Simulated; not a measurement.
**Mending a geometry relaxation on Ti3Al5**

System: Ti3Al5 (P1, 8 atoms in the cell).
Method of the first run: DFT PBE, scalar-relativistic, plane waves, PAW, no spin polarisation.

The structure derives from a Materials Project entry. The run did not end well. Text and figures count atoms from 1; the logs count them from 0 in places.

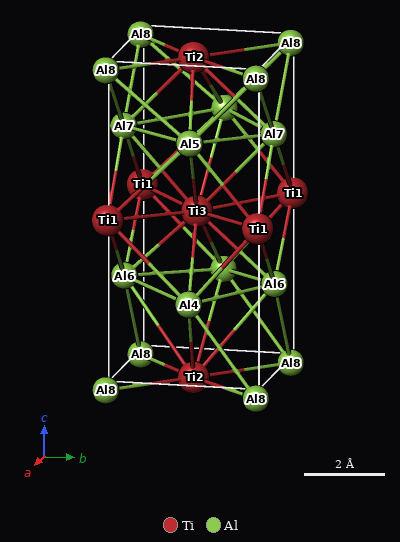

Fig. 1: The structure as given in the input (ball-and-stick view of the cell of the calculation, seen slightly off an axis; atoms are numbered from 1 in the order of the input). An atom can appear more than once, as a periodic image.

The input, the first run:
```yaml
crystal:
  lattice:
    - [3.89538318, 0.0, 0.0]
    - [0.0, 3.89538318, 0.0]
    - [0.0, 0.0, 8.32602421]
  atoms:
    - { symbol: Ti, position: [-0.0155849421, -0.0125546922, 0.5007447509] }
    - { symbol: Ti, position: [0.5631922219, 0.4630150632, -0.02504836] }
    - { symbol: Ti, position: [0.4848971266, 0.4666887041, 0.4861697911] }
    - { symbol: Al, position: [-0.0126689825, 0.5280129359, 0.2514166287] }
    - { symbol: Al, position: [0.0172582104, 0.5416279735, 0.7583370027] }
    - { symbol: Al, position: [0.4613723615, -0.0223099307, 0.2691833057] }
    - { symbol: Al, position: [0.5323115775, -0.0097600777, 0.7456710011] }
    - { symbol: Al, position: [0.0267512391, -0.0145063555, -0.0259514007] }
basis:
  ecutwfc: 420
kpoints:
  mp_grid: { grid: [6, 6, 4] }
hamiltonian:
  xc: pbe
scf:
  occupations: { method: gaussian, width: 0.1 }
output:
  forces: true
  stress: true
  eigenvalues: true
relax:
  adjacent_minimum: "off"
  f_tol: 0.005
  max_steps: 3
  cell: { stress_tol: 0.05 }
```

Command:
```bash
dft run input.yaml --threads 2 --pin off --max-ram 5120MiB --backend cpu --events-out ev --progress --plain --runs-dir out
```

Hardware: 2 threads of Intel Xeon @ 2.50GHz (Skylake/Cascade Lake), 189 GiB of memory available, shared host.

Output, shortened to warnings, some set-up lines, iterations and results (the first run):
```
Error: variable-cell relaxation did not converge after 3 steps: max|allowed force component| = 6.57e-2 eV/Å (threshold 5.0e-3), largest principal stress residual = 8.77e-1 GPa on the free part of the cell (threshold 5.0e-2). Raise `relax.max_steps` over both its present limit and 3, loosen the thresholds, or start from a cell closer to the target (`relax.cell.p_target` or …
Basis set: ecut = 420 eV, 2483 PW (Γ), exchange–correlation on 54×54×120 points (8 copies of the dense FFT grid, shifted against one another)
Symmetry: 1 space group operations
k-points: 76 of 144 (time reversal used)
Initial density: superposition of atomic densities (neutral atoms: chi_scale 0, normalization atom), corrected by the library's trained network
[...]
SCF iter   1: F=—  HF=-10188.396673 eV  |F-HF|=—  |Δ(HF+E_count)|=         —  Δρ=1.35e-2  dr2=9.12e-1  ethr=1.77e-3  ⟨swp⟩=6.4  Hψ=12004  notcnv=0
SCF iter   2: F=—  HF=-10188.360167 eV  |F-HF|=—  |Δ(HF+E_count)|=   3.65e-2  Δρ=6.09e-3  dr2=2.11e-1  ethr=1.77e-3  ⟨swp⟩=1.0  Hψ=3192  notcnv=0
SCF iter   3: F=—  HF=-10188.349266 eV  |F-HF|=—  |Δ(HF+E_count)|=   1.09e-2  Δρ=9.24e-4  dr2=1.41e-3  ethr=4.14e-4  ⟨swp⟩=1.7  Hψ=2522  notcnv=0  defer=34
SCF iter   4: F=—  HF=-10188.349156 eV  |F-HF|=—  |Δ(HF+E_count)|=   1.10e-4  Δρ=3.41e-4  dr2=3.11e-4  ethr=2.77e-6  ⟨swp⟩=2.0  Hψ=3181  notcnv=0  defer=34
SCF iter   5: F=—  HF=-10188.349118 eV  |F-HF|=—  |Δ(HF+E_count)|=   3.79e-5  Δρ=7.00e-5  dr2=2.35e-5  ethr=6.09e-7  ⟨swp⟩=2.2  Hψ=3138  notcnv=0  defer=34
[... 18 lines ...]
SCF iter   7: F=—  HF=-10189.683728 eV  |F-HF|=—  |Δ(HF+E_count)|=   6.48e-8  Δρ=2.96e-6  dr2=1.14e-8  ethr=6.03e-10  ⟨swp⟩=2.7  Hψ=4583  notcnv=0
SCF iter   8: F=—  HF=-10189.683728 eV  |F-HF|=—  |Δ(HF+E_count)|=   2.00e-9  Δρ=7.39e-7  dr2=6.93e-10  ethr=2.23e-11  ⟨swp⟩=3.0  Hψ=4599  notcnv=0
SCF iter   9: F=-10189.683728 eV  HF=-10189.683728 eV  |F-HF|=2.55e-11  |Δ(HF+E_count)|=  1.00e-10  Δρ=1.34e-7  dr2=3.33e-11  ethr=1.00e-12  ⟨swp⟩=5.6  Hψ=9309  notcnv=0
SCF 3 converged in 9 iterations: F = -10189.683728 eV  dr2 = 3.33e-11
relax step   3: F+E_penalty+E_count = -10189.68372800 eV  Δ(F+E_penalty+E_count) = -2.660e-1 eV  max|allowed force component| = 6.575e-2 eV/Å  Δτ_max = 0.1434 Å  P = -0.442 …
Step failed. What follows is not a result of the run: it is the report of the last solve that finished, which converged after 9 SCF iterations.
Free energy (F): -10189.683728 eV
Harris-Foulkes:  -10189.683728 eV  (|F-HF|=2.55e-11)
Internal energy: -10189.655585 eV  (E = F + TS)
E sigma→0 (E₀):  -10189.669656 eV
Entropy (-TS):   -0.028143 eV (-3.518 meV/atom)
Fermi energy:    10.319222 eV
--- Per-component energies (eV) ---
  E_band       = -489.274319
  E_kinetic    = 936.275909
  E_local      = -3711.095860  (includes V_loc(G=0)·N_el)
  E_nonlocal   = 78.460558
  E_hartree    = 1627.244236
  E_xc         = -493.257282
  E_vxc        = -513.537652  (∫ρ·V_xc dr)
  E_paw        = -5481.848067  (= ΣΔE_a)
  E_vpaw       = -533.866185  (= ΣTr[D̂ρ^β])
  E_aug_tail   = 0.000428  (compensation charges beyond the density's cutoff)
  E_ewald      = -3145.435507
  E_smearing   = -0.028143  (= −TS)
  E_closure    = 0.000000  (closes the sum)
  Σ components = -10189.683728   (vs F -10189.683728, Δ=0.00e0)
--- Forces (eV/Å), atoms counted from 1 ---
  atom   1  Ti    -0.05432946     0.01735757    -0.03642966
  atom   2  Ti     0.03034947    -0.03213573     0.03393057
  atom   3  Ti    -0.02170219     0.00778630     0.02478581
  atom   4  Al     0.02002206     0.00792991     0.03295677
  atom   5  Al     0.04198708    -0.00540011    -0.03225420
  atom   6  Al    -0.00973710     0.01961054     0.03666290
  atom   7  Al    -0.03224198     0.00250209    -0.06574610
  atom   8  Al     0.02565651    -0.01765365     0.00609551
  max |Σ_I F_I| component: 4.39e-6 eV/Å
--- Stress (GPa, compression-positive) ---
       -0.196598      -0.005472      -0.015756
       -0.005472      -0.917834       0.057142
       -0.015756       0.057142      -0.352721
  P = ⅓ Tr σ = -0.4891 GPa (-4.891 kbar)
End of that report.
Error: variable-cell relaxation did not converge after 3 steps: max|allowed force component| = 6.57e-2 eV/Å (threshold 5.0e-3), largest principal stress residual = 8.77e-1 GPa on the free part of the cell (threshold 5.0e-2). Raise `relax.max_steps` over both its present limit and 3, loosen the …
```

**What went wrong, and how is the input to be mended?**

The run did not converge: “variable-cell relaxation did not converge after 3 steps: max|allowed force component| = 6.57e-2 eV/Å (threshold 5.0e-3), largest principal stress residual = 8.77e-1 GPa on the free part of the cell (threshold 5.0e-2). Raise `relax.max_steps` over both its present limit and 3, loosen the thresholds, or start from a cell closer to the target (`relax.cell.p_target` or `relax.cell.sigma_target`) …” Its last values are not results.

A run of the same system that converges differs from this input as follows (lines with − go, lines with + come):
```diff
-  max_steps: 3
+  max_steps: 100
```

Output, shortened to warnings, some set-up lines, iterations and results (the second run):
```
Basis set: ecut = 420 eV, 2483 PW (Γ), exchange–correlation on 54×54×120 points (8 copies of the dense FFT grid, shifted against one another)
Symmetry: 1 space group operations
k-points: 76 of 144 (time reversal used)
Initial density: superposition of atomic densities (neutral atoms: chi_scale 0, normalization atom), corrected by the library's trained network
[...]
SCF iter   1: F=—  HF=-10188.396673 eV  |F-HF|=—  |Δ(HF+E_count)|=         —  Δρ=1.35e-2  dr2=9.12e-1  ethr=1.77e-3  ⟨swp⟩=6.4  Hψ=12004  notcnv=0
SCF iter   2: F=—  HF=-10188.360167 eV  |F-HF|=—  |Δ(HF+E_count)|=   3.65e-2  Δρ=6.09e-3  dr2=2.11e-1  ethr=1.77e-3  ⟨swp⟩=1.0  Hψ=3192  notcnv=0
SCF iter   3: F=—  HF=-10188.349266 eV  |F-HF|=—  |Δ(HF+E_count)|=   1.09e-2  Δρ=9.24e-4  dr2=1.41e-3  ethr=4.14e-4  ⟨swp⟩=1.7  Hψ=2522  notcnv=0  defer=34
SCF iter   4: F=—  HF=-10188.349156 eV  |F-HF|=—  |Δ(HF+E_count)|=   1.10e-4  Δρ=3.41e-4  dr2=3.11e-4  ethr=2.77e-6  ⟨swp⟩=2.0  Hψ=3181  notcnv=0  defer=34
SCF iter   5: F=—  HF=-10188.349118 eV  |F-HF|=—  |Δ(HF+E_count)|=   3.79e-5  Δρ=7.00e-5  dr2=2.35e-5  ethr=6.09e-7  ⟨swp⟩=2.2  Hψ=3138  notcnv=0  defer=34
[... 42 lines ...]
SCF iter   7: F=-10189.687892 eV  HF=-10189.687892 eV  |F-HF|=1.82e-12  |Δ(HF+E_count)|=  1.82e-12  Δρ=4.01e-9  dr2=2.00e-14  ethr=1.00e-12  ⟨swp⟩=1.0  Hψ=2584  notcnv=0
SCF iter   8: F=-10189.687892 eV  HF=-10189.687892 eV  |F-HF|=0.00e0  |Δ(HF+E_count)|=    0.00e0  Δρ=1.38e-9  dr2=1.89e-15  ethr=1.00e-12  ⟨swp⟩=1.0  Hψ=2584  notcnv=0
SCF iter   9: F=-10189.687892 eV  HF=-10189.687892 eV  |F-HF|=1.82e-12  |Δ(HF+E_count)|=  1.82e-12  Δρ=4.11e-10  dr2=1.86e-16  ethr=1.00e-12  ⟨swp⟩=1.0  Hψ=5494  notcnv=0
SCF 6 converged in 9 iterations: F = -10189.687892 eV  dr2 = 1.86e-16
relax step   6: F+E_penalty+E_count = -10189.68789206 eV  Δ(F+E_penalty+E_count) = -6.951e-4 eV  max|allowed force component| = 1.377e-3 eV/Å  Δτ_max = 0.0000 Å  P = +0.010 …
basis re-selected at this cell: Δ(F+E_penalty+E_count) = -6.951e-4 eV, ΔP = +0.012 GPa vs the last step (what re-selecting the basis moved, of the pressure what is left beyond the Pulay correction that the steps carried, after the strain that the cell walked since its last selection, with what the …
SCF converged after 9 iterations
Free energy (F): -10189.687892 eV
Harris-Foulkes:  -10189.687892 eV  (|F-HF|=1.82e-12)
Internal energy: -10189.660434 eV  (E = F + TS)
E sigma→0 (E₀):  -10189.674163 eV
Entropy (-TS):   -0.027458 eV (-3.432 meV/atom)
Fermi energy:    10.363593 eV
--- Per-component energies (eV) ---
  E_band       = -486.853963
  E_kinetic    = 936.887949
  E_local      = -3711.005892  (includes V_loc(G=0)·N_el)
  E_nonlocal   = 78.538757
  E_hartree    = 1628.276960
  E_xc         = -493.494857
  E_vxc        = -513.851161  (∫ρ·V_xc dr)
  E_paw        = -5481.935147  (= ΣΔE_a)
  E_vpaw       = -533.977899  (= ΣTr[D̂ρ^β])
  E_aug_tail   = 0.000363  (compensation charges beyond the density's cutoff)
  E_ewald      = -3146.928567
  E_smearing   = -0.027458  (= −TS)
  E_closure    = 0.000000  (closes the sum)
  Σ components = -10189.687892   (vs F -10189.687892, Δ=0.00e0)
--- Forces (eV/Å), atoms counted from 1 ---
  atom   1  Ti     0.00006110    -0.00009512     0.00017801
  atom   2  Ti     0.00053278    -0.00002155     0.00011726
  atom   3  Ti    -0.00019522     0.00028089     0.00095993
  atom   4  Al    -0.00005306    -0.00007341    -0.00078837
  atom   5  Al    -0.00005737     0.00005046     0.00074146
  atom   6  Al     0.00001629     0.00010934    -0.00137687
  atom   7  Al     0.00016824    -0.00027833     0.00031707
  atom   8  Al    -0.00046879     0.00002422    -0.00014895
  max |Σ_I F_I| component: 3.97e-6 eV/Å
--- Stress (GPa, compression-positive) ---
        0.002603      -0.000148      -0.000624
       -0.000148       0.010487       0.001551
       -0.000624       0.001551       0.017875
  P = ⅓ Tr σ = 0.0103 GPa (0.103 kbar)
--- Relaxed structure (5 steps of the walk, 5 accepted, 1 SCFs on fresh bases) ---
  F+E_penalty+E_count = -10189.68789206 eV   max|allowed force component| = 1.377e-3 eV/Å   (the final SCF, on the basis selected at the relaxed cell)
  cell:  # Å, volume = 128.3893 Å³
    - [3.9159167476283296, 3.1542988826740176e-6, 1.4119592200058173e-5]
[...]
```

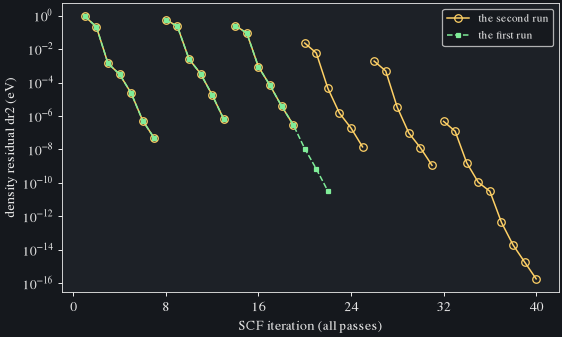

Fig. 2: Convergence of the two runs: density residual dr2 against the SCF iteration. A break in a curve parts two SCF passes. The second run takes 40 iterations in all, and the first run stops after 22.

The two runs side by side:

```csv
quantity,the first run,the second run
outcome,not converged,converged
free energy per atom (eV),–,−1273.7110
gap on the mesh (eV),–,0.00
pressure (GPa),–,0.01
volume per atom (Å³),–,16.05
largest force (eV/Å),–,0.001
SCF iterations,–,40
irreducible k-points,–,76
wall time (shared host),98 s,3 min
```
